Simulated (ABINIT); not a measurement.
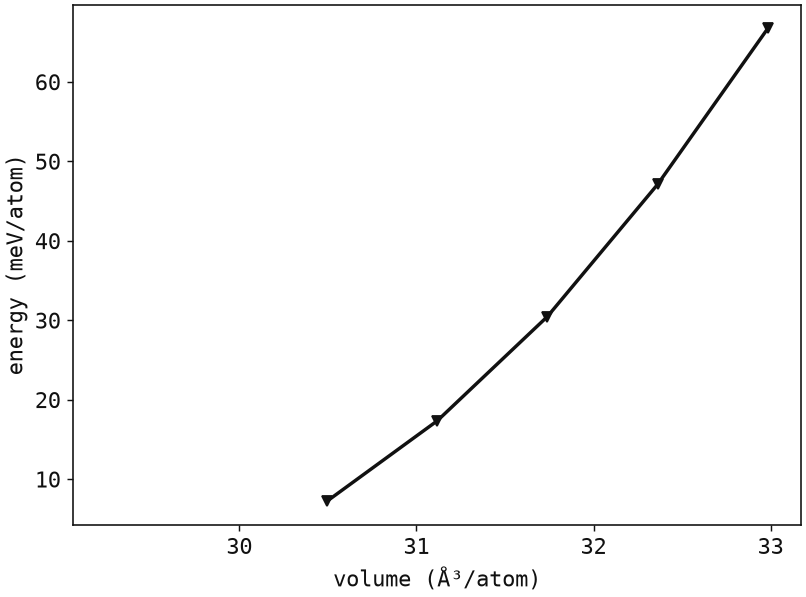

The picture above shows the energy against volume for Bi, space group Im-3m (No. 229).

Cell as given: a = 3.432 Å, b = 3.432 Å, c = 3.432 Å, α = 109.47°, β = 109.47°, γ = 109.47°; 1 atom.

Calculation (ABINIT 10.8.3): plane-wave DFT, no spin polarisation; energies at scaled volumes of the given cell, shape and fractions fixed, counted from the fit's minimum, third-order Birch-Murnaghan fit. Level: PBEsol with D3.

| setting | value |
| --- | --- |
| k mesh | 9×9×9 |
| occupations | Fermi–Dirac |
| smearing width | 0.05 eV |
| potentials | JTH PAW PBE v2.0 |
| wave cutoff | 598.7 eV |
| program settings | ecut fine grid 1197.3 eV |

The points at volume 29.25 Å³/atom and 29.87 Å³/atom are left out of the plot. What values does the calculation give there?

| volume (Å³/atom) | energy (meV/atom) |
| --- | --- |
| 29.25 | 0.43 |
| 29.87 | 0.79 |

Limits of the calculation: pressures at fixed basis lie under the slope of the energies; spin-orbit coupling left out, heavy elements.

Run time: the PBEsol+D3 equation of state behind this needed 1.9 min of wall time on one thread of Arm Neoverse V1. The host was shared with other jobs, which can slow a run.
